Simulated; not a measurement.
**C₁₁H₁₄OTi: one molecule under many settings**

How do the results and run time of C₁₁H₁₄OTi respond when the settings are drawn wide?

Program: an electronic-structure code, Gaussian basis. Level of theory: the settings change from run to run. These are calculated values, not measurements.

## Step 1: The relaxed structure

The geometry comes from an earlier relaxation with PBE0-D4 in a triple-zeta def2 set; it is a stationary point, not always the lowest conformer.

27 atoms, charge 0, spin multiplicity 1.

Atoms are counted from 1 here; the program's logs count them from 0.

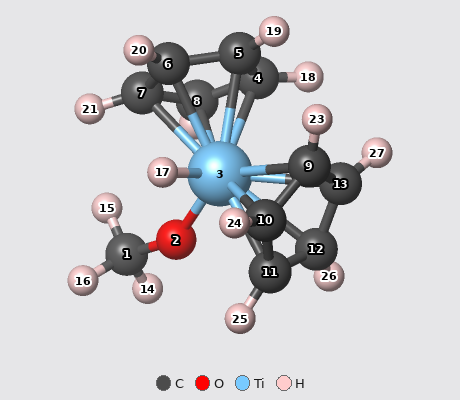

The structure; carbon dark grey, oxygen red, titanium blue, hydrogen pink; atoms are numbered from 1 in the order of the file.

## Step 2: PBE0/def2-SVPD

This run has a point charge of 0.50 e beside it, high accuracy.

in.yaml reads:

```yaml
crystal:
  periodic: [false, false, false]
  atoms:
    - {symbol: C, position_ang: [-1.216929, -2.468104, 1.281758]}
    - {symbol: O, position_ang: [-0.262138, -1.649220, 0.715391]}
    - {symbol: Ti, position_ang: [0.176576, 0.031210, 0.149048]}
    - {symbol: C, position_ang: [-1.450589, 1.066308, -1.206740]}
    - {symbol: C, position_ang: [-0.826312, 2.091024, -0.457837]}
    - {symbol: C, position_ang: [-1.113839, 1.877410, 0.901859]}
    - {symbol: C, position_ang: [-1.940682, 0.734356, 0.992351]}
    - {symbol: C, position_ang: [-2.156097, 0.245487, -0.305134]}
    - {symbol: C, position_ang: [2.040414, 1.161860, -0.854108]}
    - {symbol: C, position_ang: [2.533390, 0.363672, 0.200073]}
    - {symbol: C, position_ang: [2.306837, -0.986525, -0.141195]}
    - {symbol: C, position_ang: [1.659419, -1.022312, -1.387557]}
    - {symbol: C, position_ang: [1.488824, 0.306594, -1.828593]}
    - {symbol: H, position_ang: [-1.327029, -3.390918, 0.697457]}
    - {symbol: H, position_ang: [-2.205200, -1.989861, 1.344889]}
    - {symbol: H, position_ang: [-0.920192, -2.751648, 2.299078]}
    - {symbol: H, position_ang: [0.706063, 0.578841, 1.636048]}
    - {symbol: H, position_ang: [-1.427189, 0.954016, -2.279424]}
    - {symbol: H, position_ang: [-0.224784, 2.890429, -0.859817]}
    - {symbol: H, position_ang: [-0.784336, 2.487018, 1.727399]}
    - {symbol: H, position_ang: [-2.295235, 0.288716, 1.909241]}
    - {symbol: H, position_ang: [-2.711391, -0.643302, -0.565706]}
    - {symbol: H, position_ang: [2.068633, 2.239410, -0.892842]}
    - {symbol: H, position_ang: [3.028104, 0.720527, 1.088527]}
    - {symbol: H, position_ang: [2.512788, -1.838168, 0.487218]}
    - {symbol: H, position_ang: [1.310491, -1.909038, -1.894933]}
    - {symbol: H, position_ang: [1.030425, 0.612221, -2.756441]}
basis:
  gaussian: {orbitals: def2-SVPD, point_charges: [{charge: 0.50, position_ang: [5.699, -0.826, -0.264]}]}
hamiltonian: {xc: {name: PBE0}}
accuracy: high
output: {forces: true}
```

Started as:

```sh
dft run in.yaml --threads 11 --pin off --events-out ev --progress --plain --max-ram 174080MiB --backend cuda --devices 0, --max-vram 75GiB
```

Output, shortened:

```text
Functional definition: PBE0
  name "PBE0"
  cite "Adamo & Barone, J. Chem. Phys. 110, 6158 (1999) doi:10.1063/1.478522"
  cite "Perdew, Burke & Ernzerhof, Phys. Rev. Lett. 77, 3865 (1996) doi:10.1103/PhysRevLett.77.3865"
  parent pbe
[...]
7914 factors; integrals over basis functions are off by at most 1.6e-8 eV
[...]
mean field -36766.03152597 eV, -1351.1267376680 hartree, gradient 2.5e-8 eV, S^2 0.000000; 0 other end points of the search recorded, 0 dependent functions left out
[...]
reference -36766.03153272 eV, -1351.1267379162 hartree; 55, 55 occupied and 334, 334 virtual orbitals, 7914 factors
Total energy: -36766.03153272 eV, -1351.1267379162 hartree
Atom 0 at    -1.216929    -2.468104     1.281758 Å, force     0.082152     0.069958    -0.068521 eV/Å
Atom 1 at    -0.262138    -1.649220     0.715391 Å, force     0.093224     0.175140    -0.045717 eV/Å
Atom 2 at     0.176576     0.031210     0.149048 Å, force    -0.309399     0.035689     0.083544 eV/Å
Atom 3 at    -1.450589     1.066308    -1.206740 Å, force     0.073110    -0.035233    -0.010379 eV/Å
Atom 4 at    -0.826312     2.091024    -0.457837 Å, force     0.078015    -0.028756    -0.026282 eV/Å
Atom 5 at    -1.113839     1.877410     0.901859 Å, force     0.078057    -0.020423     0.058529 eV/Å
Atom 6 at    -1.940682     0.734356     0.992351 Å, force     0.064389    -0.049553     0.026000 eV/Å
[...]
Atom 11 at     1.659419    -1.022312    -1.387557 Å, force    -0.028778    -0.028407    -0.163720 eV/Å
Atom 12 at     1.488824     0.306594    -1.828593 Å, force     0.030854    -0.045540    -0.021408 eV/Å
Atom 13 at    -1.327029    -3.390918     0.697457 Å, force    -0.020900    -0.166470    -0.107441 eV/Å
Atom 14 at    -2.205200    -1.989861     1.344889 Å, force    -0.159678     0.078573     0.008760 eV/Å
Atom 15 at    -0.920192    -2.751648     2.299078 Å, force     0.057982    -0.048674     0.195156 eV/Å
Atom 16 at     0.706063     0.578841     1.636048 Å, force    -0.016073    -0.014547    -0.018139 eV/Å
Atom 17 at    -1.427189     0.954016    -2.279424 Å, force    -0.019149    -0.022621    -0.308731 eV/Å
Atom 18 at    -0.224784     2.890429    -0.859817 Å, force     0.142107     0.246131    -0.116858 eV/Å
Atom 19 at    -0.784336     2.487018     1.727399 Å, force     0.063310     0.197097     0.240092 eV/Å
Atom 20 at    -2.295235     0.288716     1.909241 Å, force    -0.113768    -0.102491     0.257458 eV/Å
Atom 21 at    -2.711391    -0.643302    -0.565706 Å, force    -0.163933    -0.226743    -0.082514 eV/Å
Atom 22 at     2.068633     2.239410    -0.892842 Å, force     0.005846     0.295420    -0.006089 eV/Å
Atom 23 at     3.028104     0.720527     1.088527 Å, force     0.101681     0.150335     0.322780 eV/Å
Atom 24 at     2.512788    -1.838168     0.487218 Å, force    -0.020483    -0.278323     0.221992 eV/Å
Atom 25 at     1.310491    -1.909038    -1.894933 Å, force    -0.099212    -0.247009    -0.140873 eV/Å
Atom 26 at     1.030425     0.612221    -2.756441 Å, force    -0.129315     0.085745    -0.248003 eV/Å
Dipole moment:    -0.615968     0.127456    -0.147736 e Å
```

It took 10 s on 1 × H100 with 11 threads of AMD EPYC 7R13, shared host; peak host memory 1.9 GiB.

Largest force 0.370 eV/Å, dipole 3.10 D.

## Step 3: r2SCAN0/STO-3G

This run has coordinates scaled by 0.96, D3(BJ) with three-body dispersion.

in.yaml reads:

```yaml
crystal:
  periodic: [false, false, false]
  atoms:
    - {symbol: C, position_ang: [-1.168252, -2.369380, 1.230488]}
    - {symbol: O, position_ang: [-0.251652, -1.583252, 0.686775]}
    - {symbol: Ti, position_ang: [0.169513, 0.029961, 0.143086]}
    - {symbol: C, position_ang: [-1.392566, 1.023655, -1.158471]}
    - {symbol: C, position_ang: [-0.793259, 2.007383, -0.439523]}
    - {symbol: C, position_ang: [-1.069285, 1.802314, 0.865784]}
    - {symbol: C, position_ang: [-1.863054, 0.704982, 0.952657]}
    - {symbol: C, position_ang: [-2.069853, 0.235667, -0.292928]}
    - {symbol: C, position_ang: [1.958797, 1.115386, -0.819943]}
    - {symbol: C, position_ang: [2.432054, 0.349125, 0.192070]}
    - {symbol: C, position_ang: [2.214564, -0.947064, -0.135548]}
    - {symbol: C, position_ang: [1.593042, -0.981420, -1.332055]}
    - {symbol: C, position_ang: [1.429271, 0.294330, -1.755450]}
    - {symbol: H, position_ang: [-1.273948, -3.255281, 0.669559]}
    - {symbol: H, position_ang: [-2.116992, -1.910267, 1.291093]}
    - {symbol: H, position_ang: [-0.883384, -2.641582, 2.207115]}
    - {symbol: H, position_ang: [0.677820, 0.555688, 1.570606]}
    - {symbol: H, position_ang: [-1.370102, 0.915855, -2.188247]}
    - {symbol: H, position_ang: [-0.215792, 2.774812, -0.825424]}
    - {symbol: H, position_ang: [-0.752963, 2.387537, 1.658303]}
    - {symbol: H, position_ang: [-2.203426, 0.277167, 1.832871]}
    - {symbol: H, position_ang: [-2.602936, -0.617570, -0.543078]}
    - {symbol: H, position_ang: [1.985888, 2.149834, -0.857128]}
    - {symbol: H, position_ang: [2.906980, 0.691706, 1.044985]}
    - {symbol: H, position_ang: [2.412276, -1.764642, 0.467729]}
    - {symbol: H, position_ang: [1.258071, -1.832677, -1.819135]}
    - {symbol: H, position_ang: [0.989208, 0.587733, -2.646183]}
basis:
  gaussian: {orbitals: STO-3G}
hamiltonian: {xc: {name: r2SCAN0}, dispersion: d3bjatm}
output: {forces: true}
```

Started as:

```sh
dft run in.yaml --threads 11 --pin off --events-out ev --progress --plain --max-ram 174080MiB --backend cpu
```

Output, shortened:

```text
Functional definition: r2SCAN0
  name "r2SCAN0"
  cite "Bursch, Neugebauer, Ehlert & Grimme, J. Chem. Phys. 156, 134105 (2022) doi:10.1063/5.0086040"
  cite "Furness, Kaplan, Ning, Perdew & Sun, J. Phys. Chem. Lett. 11, 8208 (2020) doi:10.1021/acs.jpclett.0c02405"
  cite "Furness, Kaplan, Ning, Perdew & Sun, J. Phys. Chem. Lett. 11, 9248 (2020) doi:10.1021/acs.jpclett.0c03077"
  parent r2scan
[...]
1306 factors; integrals over basis functions are off by at most 9.1e-5 eV
[...]
mean field -36384.72122899 eV, -1337.1138427155 hartree, gradient 1.6e-5 eV, S^2 0.000000; 0 other end points of the search recorded, 0 dependent functions left out
[...]
reference -36384.72123613 eV, -1337.1138429779 hartree; 55, 55 occupied and 37, 37 virtual orbitals, 1306 factors
Total energy: -36385.07405085 eV, -1337.1268086796 hartree
[...]
Atom 17 at    -1.370102     0.915855    -2.188247 Å, force    -0.023001    -0.195832    -2.457743 eV/Å
Atom 18 at    -0.215792     2.774812    -0.825424 Å, force     1.277810     1.869920    -0.933119 eV/Å
Atom 19 at    -0.752963     2.387537     1.658303 Å, force     0.736319     1.479238     1.949043 eV/Å
Atom 20 at    -2.203426     0.277167     1.832871 Å, force    -0.895380    -0.934635     2.069230 eV/Å
Atom 21 at    -2.602936    -0.617570    -0.543078 Å, force    -1.379967    -1.958415    -0.615826 eV/Å
Atom 22 at     1.985888     2.149834    -0.857128 Å, force     0.149188     2.426100    -0.136909 eV/Å
Atom 23 at     2.906980     0.691706     1.044985 Å, force     1.214874     0.842370     2.082080 eV/Å
Atom 24 at     2.412276    -1.764642     0.467729 Å, force     0.640358    -1.988987     1.383390 eV/Å
Atom 25 at     1.258071    -1.832677    -1.819135 Å, force    -0.666718    -2.046260    -1.247963 eV/Å
Atom 26 at     0.989208     0.587733    -2.646183 Å, force    -0.968409     0.697529    -2.145440 eV/Å
Dipole moment:    -0.229385    -0.090272    -0.148862 e Å
```

It took 2.7 s on 11 threads of AMD EPYC 7R13, shared host; peak memory 0.43 GiB.

Largest force 5.767 eV/Å, dipole 1.38 D.

## Step 4: PBE0-DH/cc-pVTZ

Options: relativity set to scalar.

in.yaml reads:

```yaml
crystal:
  periodic: [false, false, false]
  atoms:
    - {symbol: C, position_ang: [-1.216929, -2.468104, 1.281758]}
    - {symbol: O, position_ang: [-0.262138, -1.649220, 0.715391]}
    - {symbol: Ti, position_ang: [0.176576, 0.031210, 0.149048]}
    - {symbol: C, position_ang: [-1.450589, 1.066308, -1.206740]}
    - {symbol: C, position_ang: [-0.826312, 2.091024, -0.457837]}
    - {symbol: C, position_ang: [-1.113839, 1.877410, 0.901859]}
    - {symbol: C, position_ang: [-1.940682, 0.734356, 0.992351]}
    - {symbol: C, position_ang: [-2.156097, 0.245487, -0.305134]}
    - {symbol: C, position_ang: [2.040414, 1.161860, -0.854108]}
    - {symbol: C, position_ang: [2.533390, 0.363672, 0.200073]}
    - {symbol: C, position_ang: [2.306837, -0.986525, -0.141195]}
    - {symbol: C, position_ang: [1.659419, -1.022312, -1.387557]}
    - {symbol: C, position_ang: [1.488824, 0.306594, -1.828593]}
    - {symbol: H, position_ang: [-1.327029, -3.390918, 0.697457]}
    - {symbol: H, position_ang: [-2.205200, -1.989861, 1.344889]}
    - {symbol: H, position_ang: [-0.920192, -2.751648, 2.299078]}
    - {symbol: H, position_ang: [0.706063, 0.578841, 1.636048]}
    - {symbol: H, position_ang: [-1.427189, 0.954016, -2.279424]}
    - {symbol: H, position_ang: [-0.224784, 2.890429, -0.859817]}
    - {symbol: H, position_ang: [-0.784336, 2.487018, 1.727399]}
    - {symbol: H, position_ang: [-2.295235, 0.288716, 1.909241]}
    - {symbol: H, position_ang: [-2.711391, -0.643302, -0.565706]}
    - {symbol: H, position_ang: [2.068633, 2.239410, -0.892842]}
    - {symbol: H, position_ang: [3.028104, 0.720527, 1.088527]}
    - {symbol: H, position_ang: [2.512788, -1.838168, 0.487218]}
    - {symbol: H, position_ang: [1.310491, -1.909038, -1.894933]}
    - {symbol: H, position_ang: [1.030425, 0.612221, -2.756441]}
basis:
  gaussian: {orbitals: cc-pVTZ}
hamiltonian: {xc: {name: PBE0-DH}, pseudopotentials: {relativity: scalar}}
```

Started as:

```sh
dft run in.yaml --threads 11 --pin off --events-out ev --progress --plain --max-ram 174080MiB --backend cuda --devices 0, --max-vram 75GiB
```

Output, shortened:

```text
Functional definition: PBE0-DH
  name "PBE0-DH"
  cite "Brémond & Adamo, J. Chem. Phys. 135, 024106 (2011) doi:10.1063/1.3604569"
  cite "Perdew, Burke & Ernzerhof, Phys. Rev. Lett. 77, 3865 (1996) doi:10.1103/PhysRevLett.77.3865"
[...]
3691 factors; integrals over basis functions are off by at most 1.1e-3 eV
[...]
mean field -36877.82206046 eV, -1355.2349640361 hartree, gradient 7.2e-6 eV, S^2 0.000000; 0 other end points of the search recorded, 0 dependent functions left out
17 core orbitals not correlated: weight in the atoms' cores, before any rotation towards them, 1.000 or more for the frozen orbitals, at most 0.000 for the correlated occupied ones
reference -36877.82209254 eV, -1355.2349652151 hartree; 38, 38 occupied and 569, 569 virtual orbitals, 3691 factors
second order -86.80842964 eV of doubles, -0.00000000 eV of singles
Total energy: -36888.67314624 eV, -1355.6337340836 hartree
Relativity: scalar
```

It took 8 s on 1 × H100 with 11 threads of AMD EPYC 7R13, shared host; peak host memory 4.7 GiB.

## Step 5: PBE-QIDH/cc-pVDZ

Set apart from the defaults: atoms shaken by 0.03 Å, the search for lower states set to light.

in.yaml reads:

```yaml
crystal:
  periodic: [false, false, false]
  atoms:
    - {symbol: C, position_ang: [-1.145302, -2.438226, 1.293484]}
    - {symbol: O, position_ang: [-0.259023, -1.641968, 0.714732]}
    - {symbol: Ti, position_ang: [0.205831, 0.037130, 0.162558]}
    - {symbol: C, position_ang: [-1.467215, 1.067833, -1.227011]}
    - {symbol: C, position_ang: [-0.832131, 2.114705, -0.462515]}
    - {symbol: C, position_ang: [-1.105944, 1.850771, 0.883419]}
    - {symbol: C, position_ang: [-1.899746, 0.695634, 1.005457]}
    - {symbol: C, position_ang: [-2.158204, 0.215213, -0.310068]}
    - {symbol: C, position_ang: [2.058425, 1.159219, -0.875944]}
    - {symbol: C, position_ang: [2.496170, 0.344250, 0.224499]}
    - {symbol: C, position_ang: [2.302111, -1.001772, -0.147042]}
    - {symbol: C, position_ang: [1.697817, -1.062805, -1.349451]}
    - {symbol: C, position_ang: [1.465693, 0.326206, -1.835481]}
    - {symbol: H, position_ang: [-1.296292, -3.362291, 0.679747]}
    - {symbol: H, position_ang: [-2.194363, -1.939980, 1.319334]}
    - {symbol: H, position_ang: [-1.021880, -2.753467, 2.251767]}
    - {symbol: H, position_ang: [0.745089, 0.553912, 1.681722]}
    - {symbol: H, position_ang: [-1.447977, 0.950291, -2.257937]}
    - {symbol: H, position_ang: [-0.164650, 2.936259, -0.844183]}
    - {symbol: H, position_ang: [-0.819476, 2.491580, 1.657468]}
    - {symbol: H, position_ang: [-2.241306, 0.253067, 1.892014]}
    - {symbol: H, position_ang: [-2.709606, -0.692117, -0.588747]}
    - {symbol: H, position_ang: [2.030877, 2.240578, -0.963083]}
    - {symbol: H, position_ang: [3.044723, 0.723993, 1.066029]}
    - {symbol: H, position_ang: [2.545918, -1.834593, 0.492597]}
    - {symbol: H, position_ang: [1.305413, -1.928372, -1.917753]}
    - {symbol: H, position_ang: [1.011721, 0.640218, -2.762290]}
basis:
  gaussian: {orbitals: cc-pVDZ}
hamiltonian: {xc: {name: PBE-QIDH}}
scf: {lower_state_search: light}
output: {forces: true}
```

Launched as before.

Output, shortened:

```text
Functional definition: PBE-QIDH
  name "PBE-QIDH"
  cite "Brémond, Sancho-García, Pérez-Jiménez & Adamo, J. Chem. Phys. 141, 031101 (2014) doi:10.1063/1.4890314"
  cite "Perdew, Burke & Ernzerhof, Phys. Rev. Lett. 77, 3865 (1996) doi:10.1103/PhysRevLett.77.3865"
[...]
2637 factors; integrals over basis functions are off by at most 1.1e-3 eV
[...]
mean field -36747.38399196 eV, -1350.4414534330 hartree, gradient 5.5e-6 eV, S^2 0.000000; 0 other end points of the search recorded, 0 dependent functions left out
17 core orbitals not correlated: weight in the atoms' cores, before any rotation towards them, 1.000 or more for the frozen orbitals, at most 0.000 for the correlated occupied ones
reference -36747.38401595 eV, -1350.4414543146 hartree; 38, 38 occupied and 226, 226 virtual orbitals, 2637 factors
second order -65.92748184 eV of doubles, -0.00000000 eV of singles
[...]
Atom 17 at    -1.447977     0.950291    -2.257937 Å, force     0.023347    -0.186655    -2.041053 eV/Å
Atom 18 at    -0.164650     2.936259    -0.844183 Å, force    -0.984911    -0.950096     0.369214 eV/Å
Atom 19 at    -0.819476     2.491580     1.657468 Å, force     0.523764     0.833207     1.418099 eV/Å
Atom 20 at    -2.241306     0.253067     1.892014 Å, force    -0.451810    -0.554309     1.354712 eV/Å
Atom 21 at    -2.709606    -0.692117    -0.588747 Å, force     0.209869     0.338031     0.165288 eV/Å
Atom 22 at     2.030877     2.240578    -0.963083 Å, force     0.257924     0.049537     0.351233 eV/Å
Atom 23 at     3.044723     0.723993     1.066029 Å, force     0.119154    -0.031919     0.402386 eV/Å
Atom 24 at     2.545918    -1.834593     0.492597 Å, force    -0.017521    -0.260995     0.119255 eV/Å
Atom 25 at     1.305413    -1.928372    -1.917753 Å, force     0.424702     0.348073     0.629095 eV/Å
Atom 26 at     1.011721     0.640218    -2.762290 Å, force    -0.099134    -0.095636    -0.225918 eV/Å
Dipole moment:    -0.113489     0.086504    -0.238884 e Å
```

Wall time 7.5 s (1 × H100 with 11 threads of AMD EPYC 7R13, shared host); peak host memory 2.1 GiB.

Largest force 5.686 eV/Å, dipole 1.34 D.

## Step 6: PBE/def2-mTZVP

in.yaml reads:

```yaml
crystal:
  periodic: [false, false, false]
  atoms:
    - {symbol: C, position_ang: [-1.216929, -2.468104, 1.281758]}
    - {symbol: O, position_ang: [-0.262138, -1.649220, 0.715391]}
    - {symbol: Ti, position_ang: [0.176576, 0.031210, 0.149048]}
    - {symbol: C, position_ang: [-1.450589, 1.066308, -1.206740]}
    - {symbol: C, position_ang: [-0.826312, 2.091024, -0.457837]}
    - {symbol: C, position_ang: [-1.113839, 1.877410, 0.901859]}
    - {symbol: C, position_ang: [-1.940682, 0.734356, 0.992351]}
    - {symbol: C, position_ang: [-2.156097, 0.245487, -0.305134]}
    - {symbol: C, position_ang: [2.040414, 1.161860, -0.854108]}
    - {symbol: C, position_ang: [2.533390, 0.363672, 0.200073]}
    - {symbol: C, position_ang: [2.306837, -0.986525, -0.141195]}
    - {symbol: C, position_ang: [1.659419, -1.022312, -1.387557]}
    - {symbol: C, position_ang: [1.488824, 0.306594, -1.828593]}
    - {symbol: H, position_ang: [-1.327029, -3.390918, 0.697457]}
    - {symbol: H, position_ang: [-2.205200, -1.989861, 1.344889]}
    - {symbol: H, position_ang: [-0.920192, -2.751648, 2.299078]}
    - {symbol: H, position_ang: [0.706063, 0.578841, 1.636048]}
    - {symbol: H, position_ang: [-1.427189, 0.954016, -2.279424]}
    - {symbol: H, position_ang: [-0.224784, 2.890429, -0.859817]}
    - {symbol: H, position_ang: [-0.784336, 2.487018, 1.727399]}
    - {symbol: H, position_ang: [-2.295235, 0.288716, 1.909241]}
    - {symbol: H, position_ang: [-2.711391, -0.643302, -0.565706]}
    - {symbol: H, position_ang: [2.068633, 2.239410, -0.892842]}
    - {symbol: H, position_ang: [3.028104, 0.720527, 1.088527]}
    - {symbol: H, position_ang: [2.512788, -1.838168, 0.487218]}
    - {symbol: H, position_ang: [1.310491, -1.909038, -1.894933]}
    - {symbol: H, position_ang: [1.030425, 0.612221, -2.756441]}
basis:
  gaussian: {orbitals: def2-mTZVP}
hamiltonian: {xc: {name: PBE}}
```

The command is unchanged.

Output:

```text
Functional definition: PBE
  name "PBE"
  cite "Perdew, Burke & Ernzerhof, Phys. Rev. Lett. 77, 3865 (1996) doi:10.1103/PhysRevLett.77.3865"
  parent pbe
  parameter kappa = 0.804
  parameter beta = 0.06672455060314922
  exchange = pbe_x(kappa = kappa, mu = beta*pi^2/3)
  correlation = pbe_c(beta = beta)
3134 factors; their error is unknown
mean field evaluation 1: about -36743.2957 eV, gradient 1.2e2 eV
mean field evaluation 2: about -36350.7469 eV, gradient 5.1e2 eV
mean field evaluation 4: about -36703.7976 eV, gradient 2.4e2 eV
mean field evaluation 8: about -36779.7001 eV, gradient 6.5e-1 eV
mean field -36779.70102062 eV, -1351.6290823309 hartree, gradient 1.1e-5 eV, S^2 0.000000; 0 other end points of the search recorded, 0 dependent functions left out
reference -36779.70108937 eV, -1351.6290848575 hartree; 55, 55 occupied and 253, 253 virtual orbitals, 3134 factors
Total energy: -36779.70108937 eV, -1351.6290848575 hartree
```

Wall time 4.7 s (1 × H100 with 11 threads of AMD EPYC 7R13, shared host); peak host memory 0.93 GiB.

## Step 7: RPA/pcseg-2

Set apart from the defaults: charge -1, multiplicity 2.

Changes to in.yaml since step 6:

```diff
@@ -31,3 +31,6 @@
 basis:
-  gaussian: {orbitals: def2-mTZVP}
-hamiltonian: {xc: {name: PBE}}
+  gaussian: {orbitals: pcseg-2}
+total_charge: -1
+magnetization: {spin_polarized: true, initial_magnetization: 1}
+hamiltonian: {xc: {name: PBE0}}
+correlation: {method: rpa}
```

Same command.

Output, shortened:

```text
Functional definition: PBE0
  name "PBE0"
  cite "Adamo & Barone, J. Chem. Phys. 110, 6158 (1999) doi:10.1063/1.478522"
  cite "Perdew, Burke & Ernzerhof, Phys. Rev. Lett. 77, 3865 (1996) doi:10.1103/PhysRevLett.77.3865"
  parent pbe
[...]
3747 factors; integrals over basis functions are off by at most 1.1e-3 eV
[...]
mean field -36782.73126252 eV, -1351.7404416669 hartree, gradient 9.2e-6 eV, S^2 0.756353; 8 other end points of the search recorded, 0 dependent functions left out
17 core orbitals not correlated: weight in the atoms' cores, before any rotation towards them, 1.000 or more for the frozen orbitals, at most 0.000 for the correlated occupied ones
reference -36681.52840869 eV, -1348.0213053863 hartree; 39, 38 occupied and 556, 557 virtual orbitals, 3747 factors
Total energy: -36779.28618445 eV, -1351.6138373830 hartree
```

Run time: 16 s. Hardware: 1 × H100 with 11 threads of AMD EPYC 7R13, shared host; peak host memory 4.5 GiB.

⟨S²⟩ 0.756.

[end of part 1 of 2]
